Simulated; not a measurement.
# LiH (Fm-3m): thermal expansion from first principles, part 2 of 3

How much does LiH expand with temperature?

Experimental results on record:
- heat capacity C_P per formula unit 28.1 J/mol/K and bulk modulus 33.7 GPa near room temperature (given in “High-Throughput Prediction of Finite-Temperature Properties using the Quasi-Harmonic Approximation”, 2016, arXiv:1603.06924)

DFT PBE, scalar-relativistic, plane waves, PAW (the session's first sound run).

So far. Step 2 (A first coarse run): The start is under -1.7 GPa at this level and looks like an insulator or semiconductor on this mesh. Step 4 (Tight relaxation): The residual pressure is 0.0060 GPa, small enough for phonons.

The database entry behind the starting cell differs from later determinations by our own check (the deuteride, about 0.2 % short), so it need not match the best structure at ambient conditions.

**5. Relaxing at another setting**

The functional, the potentials or the cutoff change, so the crystal is relaxed again at the new setting.

This step: DFT PBE+D3(BJ), scalar-relativistic, plane waves, PAW.

Contents of input.yaml:

```yaml
crystal:
  lattice:
    - [0.0, 2.0033987019, 2.0033987019]
    - [2.0033987019, 0.0, 2.0033987019]
    - [2.0033987019, 2.0033987019, 0.0]
  atoms:
    - { symbol: Li, position: [0.0, 0.0, 0.0] }
    - { symbol: H, position: [0.5, 0.5, 0.5] }
kpoints:
  mp_grid: { grid: [12, 12, 12] }
hamiltonian:
  xc: pbe
  dispersion: d3bj
scf:
  occupations: { method: fixed }
output:
  forces: true
  stress: true
  eigenvalues: true
relax:
  adjacent_minimum: "off"
  f_tol: 0.001
  max_steps: 60
  cell: { stress_tol: 0.01 }
```

Run with:

```sh
dft run input.yaml --threads 4 --pin off --max-ram 8192MiB --backend cpu --events-out ev --progress --plain --runs-dir out
```

Numbers of over 12 decimals in the logs are rounded to 6 here.

The log of the run:

```text
[...]
Crystal: 2 atoms, lattice volume = 16.082 Å³
Basis set: ecut = 420 eV, 331 PW (Γ), exchange–correlation on 40×40×40 points (8 copies of the dense FFT grid, shifted against one another)
Bands: 6, of which v1, the nominal top of the filled ones, is band 2 counted from 1 (1 counted from 0)
Symmetry: 48 space group operations
[...]
k-points: 72 of 1728
[...]
SCF iter   1: F=—  HF=-221.724039 eV  |F-HF|=—  |Δ(HF+E_count)|=         —  Δρ=9.35e-4  dr2=6.47e-5  ethr=1.77e-3  ⟨swp⟩=3.5  Hψ=2989  notcnv=0  defer=123
[...]
SCF iter   6: F=-221.724094 eV  HF=-221.724094 eV  |F-HF|=6.54e-13  |Δ(HF+E_count)|=  5.86e-11  Δρ=8.24e-8  dr2=4.02e-13  ethr=6.59e-12  ⟨swp⟩=3.8  Hψ=2232  notcnv=0
SCF 1 converged in 6 iterations: F = -221.724094 eV  dr2 = 4.02e-13
[...]
relax step   1: F+E_penalty+E_count = -221.72409428 eV  Δ(F+E_penalty+E_count) = +0.000e0 eV  max|allowed force component| = 6.810e-31 eV/Å  Δτ_max = 0.0000 Å  P = -3.406 GPa  Ω = 16.082 Å³  (6 SCF iters, dr2 threshold 1.00e-7 eV, accepted)
Crystal: 2 atoms, lattice volume = 15.037 Å³
Basis set: ecut = 420 eV, 283 PW (Γ), exchange–correlation on 40×40×40 points (8 copies of the dense FFT grid, shifted against one another)
[...]
SCF iter   5: F=-221.740166 eV  HF=-221.740166 eV  |F-HF|=4.74e-11  |Δ(HF+E_count)|=   1.61e-9  Δρ=6.16e-7  dr2=2.64e-11  ethr=9.78e-11  ⟨swp⟩=1.3  Hψ=1176  notcnv=0
SCF 2 converged in 5 iterations: F = -221.740166 eV  dr2 = 2.64e-11
relax step   2: F+E_penalty+E_count = -221.74016639 eV  Δ(F+E_penalty+E_count) = -1.607e-2 eV  max|allowed force component| = 2.219e-31 eV/Å  Δτ_max = 0.0000 Å  P = -1.165 GPa  Ω = 15.037 Å³  energy of the carried Pulay correction = +8.019e-4 eV  (5 SCF iters, dr2 threshold 2.00e-7 eV, accepted)
Crystal: 2 atoms, lattice volume = 14.546 Å³
[...]
SCF iter   4: F=-221.742170 eV  HF=-221.742170 eV  |F-HF|=4.94e-10  |Δ(HF+E_count)|=   1.08e-7  Δρ=4.43e-6  dr2=2.52e-9  ethr=5.00e-9  ⟨swp⟩=4.6  Hψ=2157  notcnv=0
SCF 3 converged in 4 iterations: F = -221.742170 eV  dr2 = 2.52e-9
relax step   3: F+E_penalty+E_count = -221.74217029 eV  Δ(F+E_penalty+E_count) = -2.004e-3 eV  max|allowed force component| = 3.008e-30 eV/Å  Δτ_max = 0.0000 Å  P = +0.146 GPa  Ω = 14.546 Å³  energy of the carried Pulay correction = +1.198e-3 eV  (4 SCF iters, dr2 threshold 2.00e-7 eV, accepted)
[...]
relax step   4: F+E_penalty+E_count = -221.74215016 eV  Δ(F+E_penalty+E_count) = +2.012e-5 eV  max|allowed force component| = 3.492e-31 eV/Å  Δτ_max = 0.0000 Å  P = -0.005 GPa  Ω = 14.599 Å³  energy of the carried Pulay correction = +1.154e-3 eV  (3 SCF iters, dr2 threshold 5.33e-8 eV, accepted)
[...]
relax step   5: F+E_penalty+E_count = -221.74117664 eV  Δ(F+E_penalty+E_count) = +9.735e-4 eV  max|allowed force component| = 2.404e-31 eV/Å  Δτ_max = 0.0000 Å  P = -0.046 GPa  Ω = 14.599 Å³  stress off target by 4.61e-2 GPa  SCF on the basis re-selected at this cell (its energy is not comparable with the rows above)  (5 SCF iters)
[...]
relax step   6: F+E_penalty+E_count = -221.74119332 eV  Δ(F+E_penalty+E_count) = -1.668e-5 eV  max|allowed force component| = 2.362e-31 eV/Å  Δτ_max = 0.0000 Å  P = -0.000 GPa  Ω = 14.583 Å³  energy of the carried Pulay correction = +1.433e-5 eV  (3 SCF iters, dr2 threshold 5.31e-9 eV, accepted)
[...]
SCF iter   5: F=-221.741170 eV  HF=-221.741170 eV  |F-HF|=8.53e-14  |Δ(HF+E_count)|=  4.55e-13  Δρ=4.74e-8  dr2=2.12e-13  ethr=1.00e-12  ⟨swp⟩=4.8  Hψ=2344  notcnv=0
SCF 7 converged in 5 iterations: F = -221.741170 eV  dr2 = 2.12e-13
relax step   7: F+E_penalty+E_count = -221.74116965 eV  Δ(F+E_penalty+E_count) = +2.367e-5 eV  max|allowed force component| = 3.934e-31 eV/Å  Δτ_max = 0.0000 Å  P = -0.001 GPa  Ω = 14.583 Å³  stress off target by 5.89e-4 GPa  SCF on the basis re-selected at this cell (its energy is not comparable with the rows above)  (5 SCF iters)
[...]
SCF converged after 5 iterations
Free energy (F): -221.741170 eV
[...]
Internal energy: -221.741170 eV  (E = F + TS)
E sigma→0 (E₀):  -221.741170 eV
Fermi energy:    1.292514 eV
[...]
--- Stress (GPa, compression-positive) ---
       -0.000589       0.000000       0.000000
        0.000000      -0.000589       0.000000
        0.000000       0.000000      -0.000589
  P = ⅓ Tr σ = -0.0006 GPa (-0.006 kbar)
--- Band table (eV; the first three rows and the last of 72) ---
[...]
--- Relaxed structure (5 steps of the walk, 5 accepted, 2 SCFs on fresh bases) ---
[...]
cell:  # Å, volume = 14.5827 Å³
    - [0, 1.939111, 1.939111]
    - [1.939111, 0, 1.939111]
    - [1.939111, 1.939111, 0]
  atoms:
    - { symbol: Li, position: [0, 0, 0] }
    - { symbol: H, position: [0.5, 0.5, 0.5] }
```

Wall time 1.6 s (4 threads of Arm Neoverse V1, shared host); peak memory 0.23 GiB.

Step by step:

```tsv
step	energy less that of the first step (eV)	largest force component (eV/Å)	pressure (GPa)	volume (Å³)
1	0.0000	0.0000	-3.41	16.08
2	-0.0161	0.0000	-1.16	15.04
3	-0.0181	0.0000	0.15	14.55
4	-0.0181	0.0000	0.00	14.60
5*	-0.0171	0.0000	-0.05	14.60
6	-0.0171	0.0000	0.00	14.58
7*	-0.0171	0.0000	0.00	14.58
```

Relaxation steps marked * repeat the geometry before them on a plane-wave basis chosen anew for their cell, so energy and pressure can jump there.

The run keeps the 48 symmetry operations that it works with, so distortions that break them were not tested.

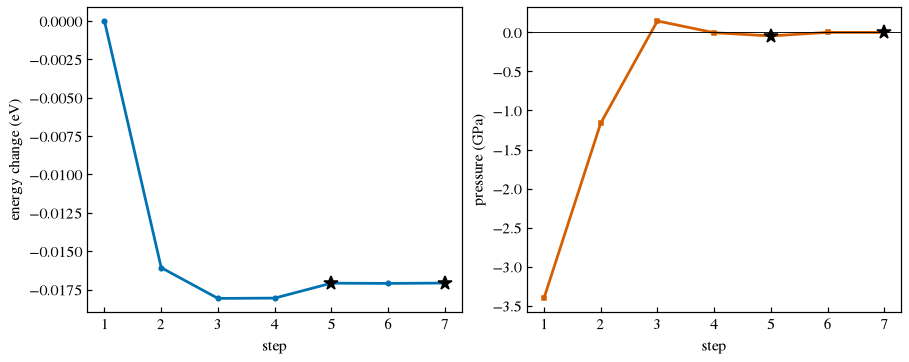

Energy and pressure along the relaxation. Stars mark steps on a basis chosen anew.

```tsv
conventional cell, symmetrised	before	after	change
a (Å)	4.007	3.878	-3.2 %
b (Å)	4.007	3.878	-3.2 %
c (Å)	4.007	3.878	-3.2 %
volume (Å³/atom)	8.04	7.29	-9.3 %
```

Final coordinates:

```xyz
2
Lattice="0.0000 1.9391 1.9391 1.9391 0.0000 1.9391 1.9391 1.9391 0.0000" Properties=species:S:1:pos:R:3 pbc="T T T"
Li    0.0000    0.0000    0.0000
H     1.9391    1.9391    1.9391
```

This step gave:

| Property | Result |
| --- | --- |
| pressure | -5.89e-4 GPa |
| gap on the k-mesh | 2.902 eV |
| volume per atom | 7.291 Å³ |

The residual pressure is -5.9e-4 GPa, small enough for phonons.

**6. Phonons on strained cells**

Thermal expansion follows from how the free energy of the vibrations (and of the electrons in a metal) changes with strain, so the program makes strained cells, their phonons and a fit in one run.

input.yaml, the sections that differ from step 5:

```yaml
crystal:
  lattice:
    - [0.0, 1.9391112358, 1.9391112358]
    - [1.9391112358, 0.0, 1.9391112358]
    - [1.9391112358, 1.9391112358, 0.0]
  atoms:
    - { symbol: Li, position: [0.0, 0.0, 0.0] }
    - { symbol: H, position: [0.5, 0.5, 0.5] }
output:
  eigenvalues: true
phonons:
  method: dfpt
  qmesh: [4, 4, 4]
  temperatures: { t_max: 500.0, t_step: 25 }
  thermal_expansion: {}
# kpoints, hamiltonian, scf: as in step 5
# relax: removed
```

The log of the run:

```text
[...]
Crystal: 2 atoms, lattice volume = 14.583 Å³
Basis set: ecut = 487.2 eV, 339 PW (Γ), exchange–correlation on 40×40×40 points (8 copies of the dense FFT grid, shifted against one another)
Bands: 6, of which v1, the nominal top of the filled ones, is band 2 counted from 1 (1 counted from 0)
Symmetry: 48 space group operations
[...]
k-points: 72 of 1728
[...]
SCF iter   1: F=—  HF=-221.742705 eV  |F-HF|=—  |Δ(HF+E_count)|=         —  Δρ=9.22e-4  dr2=6.67e-5  ethr=1.77e-3  ⟨swp⟩=3.7  Hψ=3071  notcnv=0  defer=120
[...]
SCF iter   6: F=-221.742747 eV  HF=-221.742747 eV  |F-HF|=1.99e-13  |Δ(HF+E_count)|=  9.41e-12  Δρ=9.74e-8  dr2=1.43e-12  ethr=1.00e-12  ⟨swp⟩=5.2  Hψ=1965  notcnv=0
SCF 1 converged in 6 iterations: F = -221.742747 eV  dr2 = 1.43e-12
[...]
relax step   1: F+E_penalty+E_count = -221.74274669 eV  Δ(F+E_penalty+E_count) = +0.000e0 eV  max|allowed force component| = 3.852e-31 eV/Å  Δτ_max = 0.0000 Å  (6 SCF iters, accepted)
SCF converged after 6 iterations
Free energy (F): -221.742747 eV
[...]
Internal energy: -221.742747 eV  (E = F + TS)
E sigma→0 (E₀):  -221.742747 eV
Fermi energy:    1.292181 eV
[...]
--- Stress (GPa, compression-positive) ---
       -0.022878       0.000000      -0.000000
       -0.000000      -0.022878       0.000000
        0.000000       0.000000      -0.022878
  P = ⅓ Tr σ = -0.0229 GPa (-0.229 kbar)
--- Band table (eV; the first three rows and the last of 72) ---
[...]
── thermal expansion: 3 new cells, 3 in all ──
thermal expansion: variable-cell relaxation of cell 1
thermal expansion: relaxation of cell 1
thermal expansion: relaxation of cell 2
thermal expansion: relaxation of cell 3
── thermal expansion: 2 new cells, 5 in all ──
thermal expansion: relaxation of cell 4
thermal expansion: lower-state search of cell 4
thermal expansion: phonons of cell 4
thermal expansion: relaxation of cell 5
thermal expansion: phonons of cell 5
── thermal expansion: 8 new cells, 13 in all ──
thermal expansion: relaxation of cell 6
thermal expansion: relaxation of cell 7
thermal expansion: relaxation of cell 8
thermal expansion: relaxation of cell 9
thermal expansion: relaxation of cell 10
thermal expansion: relaxation of cell 11
thermal expansion: relaxation of cell 12
thermal expansion: relaxation of cell 13
thermal expansion: phonons of cell 6
thermal expansion: phonons of cell 7
thermal expansion: phonons of cell 8
thermal expansion: phonons of cell 9
thermal expansion: phonons of cell 10
--- Relaxed structure (1 steps of the walk, 1 accepted, 0 SCFs on fresh bases) ---
  F+E_penalty+E_count = -221.74274669 eV   max|allowed force component| = 3.852e-31 eV/Å
  atoms:
    - { symbol: Li, position: [0.0, 0.0, 0.0] }
    - { symbol: H, position: [0.5, 0.5, 0.5] }
--- Thermal expansion: 13 cells in 3 rounds, 0 GPa ---
  no lower state was reached at cell 4
  without vibrations: a 2.74178, b 2.74178, c 2.74178 Å, V 14.5741 Å³, B 40.99 GPa
  at 0 K: a 2.80092, b 2.80092, c 2.80092 Å, V 15.5378 Å³, B 36.16 GPa
  zero-point expansion: a +2.157, b +2.157, c +2.157, V +6.612 %
      T/K        a/Å        b/Å        c/Å       V/Å³ | expansion of a, b, c, V (1e-6/K)   | that of V in the mean from 25 °C | C_P, C_V (J/mol K of the cell) | B_T, B_S (GPa)
     0.00    2.80092    2.80092    2.80092    15.5378 |    0.00    0.00    0.00    0.00 |   40.62 |     0.000     0.000 |    36.16    36.16
    50.00    2.80094    2.80094    2.80094    15.5380 |    0.62    0.62    0.62    1.87 |   48.73 |     0.570     0.570 |    36.15    36.15
   100.00    2.80137    2.80137    2.80137    15.5451 |    6.28    6.28    6.28   18.84 |   58.76 |     5.520     5.508 |    36.03    36.11
   150.00    2.80277    2.80277    2.80277    15.5685 |   13.64   13.64   13.64   40.91 |   68.57 |    11.964    11.880 |    35.70    35.96
   200.00    2.80515    2.80515    2.80515    15.6082 |   20.25   20.25   20.25   60.74 |   77.75 |    17.768    17.524 |    35.22    35.71
   250.00    2.80842    2.80842    2.80842    15.6628 |   26.21   26.21   26.21   78.63 |   86.40 |    23.013    22.508 |    34.60    35.37
   298.15    2.81232    2.81232    2.81232    15.7282 |   31.43   31.43   31.43   94.29 |       - |    27.562    26.711 |    33.90    34.98
   325.00    2.81480    2.81480    2.81480    15.7698 |   34.13   34.13   34.13  102.39 |   98.51 |    29.875    28.792 |    33.48    34.74
   375.00    2.81994    2.81994    2.81994    15.8564 |   38.80   38.80   38.80  116.41 |  106.05 |    33.762    32.178 |    32.64    34.24
   425.00    2.82573    2.82573    2.82573    15.9542 |   43.10   43.10   43.10  129.29 |  113.25 |    37.146    34.980 |    31.73    33.69
   475.00    2.83211    2.83211    2.83211    16.0625 |   47.12   47.12   47.12  141.35 |  120.19 |    40.107    37.282 |    30.77    33.10
   500.00    2.83551    2.83551    2.83551    16.1206 |   49.06   49.06   49.06  147.19 |  123.58 |    41.456    38.273 |    30.26    32.78
  the static fit leaves 0.002 meV an atom of the energies and, of the stresses, 0.000 GPa of each cell's largest along a strain (root mean squares over the cells), whose Pulay part it has at -0.027 GPa
  vibrations' free energy: its fit leaves 0.0000 meV an atom at the most
  the electrons' free energy at temperature is not in it: every band gap is over 0.52 eV
  free energies summed between the sampled wave vectors
  estimated error of the fitted expansion in any direction: up to 0.048e-6/K, at 500 K (an estimate, not a bound: it was exceeded on models of known expansion)
  the energies and the vibrations are of d3bj (s6 = 1.0, s8 = 0.7875, a1 = 0.4289, a2_bohr = 4.4407) at the weights and the pressure of the crystal at rest
  by sums over the sampled wave vectors an expansion of the volume parts by up to 1.03e-6/K
  by a static energy of one degree less an expansion of the volume parts by up to 0.14e-6/K
  the FFT grids of the static calculations differ: 20 × 20 × 20, 24 × 24 × 24
  band gaps on the cells' k-points are 2.873 to 3.026 eV
```

Elapsed: 3.5 min, on 4 threads; peak memory 0.62 GiB.

Numbers from this step:

```
pressure                                         : -0.02288 GPa
volume expansion coefficient at 298 K            : 94.29 1e-6/K
C_P at 298 K                                     : 13.78 J/mol-atom/K
entropy at 298 K                                 : 9.260 J/mol-atom/K
isothermal bulk modulus at 298 K                 : 33.90 GPa
Grüneisen parameter at 298 K                     : 1.134
volume at 298 K                                  : 7.864 Å³/atom
principal linear expansion coefficients at 298 K : 31.43, 31.43, 31.43 1e-6/K
```

Strained cells of the study; zero-point energy where phonons were solved; the pressures are stresses at a fixed cutoff and can carry an offset from the finite basis. Expansion cells, by row:

```tsv
cell	|a| (Å)	|b| (Å)	|c| (Å)	V (Å³/atom)	E - E_lowest (meV/atom)	pressure, compression positive (GPa)	gap (eV)	zero-point energy (meV/atom)
1	2.742	2.742	2.742	7.291	0.001	-0.051	2.902	-
2	2.764	2.764	2.764	7.468	0.553	-0.99	2.924	-
3	2.721	2.721	2.721	7.119	0.514	0.966	2.879	-
4	2.742	2.742	2.742	7.288	0	-0.034	2.902	122.9
5	2.756	2.756	2.756	7.398	0.211	-0.631	2.916	121.1
6	2.767	2.767	2.767	7.488	0.681	-1.093	2.926	119.7
7	2.792	2.792	2.792	7.694	2.682	-2.058	2.95	116.6
8	2.817	2.817	2.817	7.905	5.953	-2.937	2.971	113.5
9	2.843	2.843	2.843	8.122	10.45	-3.733	2.992	110.4
10	2.868	2.868	2.868	8.345	16.12	-4.453	3.011	107.4
11	2.715	2.715	2.715	7.073	0.841	1.254	2.873	-
12	2.728	2.728	2.728	7.18	0.209	0.594	2.888	-
13	2.891	2.891	2.891	8.546	22.07	-5.03	3.026	-
```

(Part 2 of 3 ends here.)

[Logs are printed without paths, hosts, clocks, repeated set-up lines and the standing remarks that a program may print on its own settings, such as how far it seeks lower states.]

[Hosts, paths, dates, database ids (printed as entryN), source tags and the programs' standing remarks are cut or masked in the printed files.]

[A step with changed settings may run another functional than the one named; its input shows which.]
